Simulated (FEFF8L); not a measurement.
# EXAFS of Rb₂MnF₄ at the Rb K edge

Rb₂MnF₄ (space group I4/mmm, No. 139), with a = 4.227 Å and c = 13.799 Å. The EXAFS of the Rb atoms was computed with FEFF from the structure: scattering paths within 5.7 Å, amplitude factor 1. Left: the oscillations, weighted by k². Right: the size of their Fourier transform over k from 3 to 14.5 1/Å. Ticks at the foot mark the neighbours' distances.

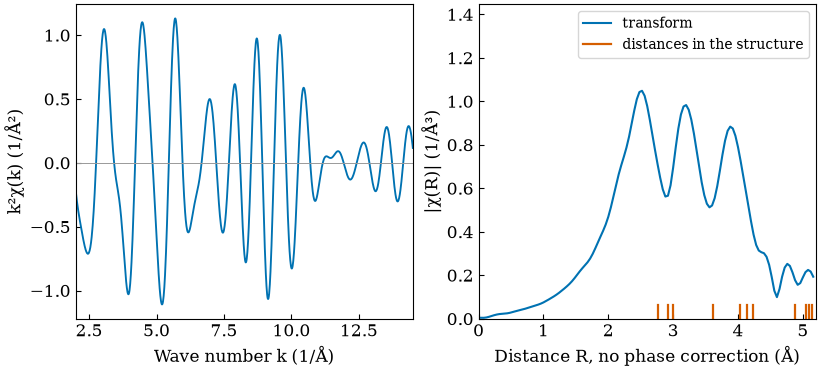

The nearest neighbours are one F at 2.77 Å, eight F at 2.92 to 2.99 Å, four Mn at 3.61 Å and one Rb at 4.04 Å. The transform's peaks needn't stand at these distances: no phase correction is made, shells interfere, scattering over several neighbours adds peaks of its own, and a heavy neighbour alone can give two peaks. The curves are for 77 K; the thermal damping follows a Debye model with 330 K, an assumed value. As all pairs share one Debye temperature, stiff bonds come out too soft and soft ones too stiff. The cell comes from a calculation, not from diffraction.

Cost of the run (FEFF8L, EXAFS paths, Rb2MnF4, core hole full): 21 s of wall time on 1 thread of Arm Neoverse N1, shared host.
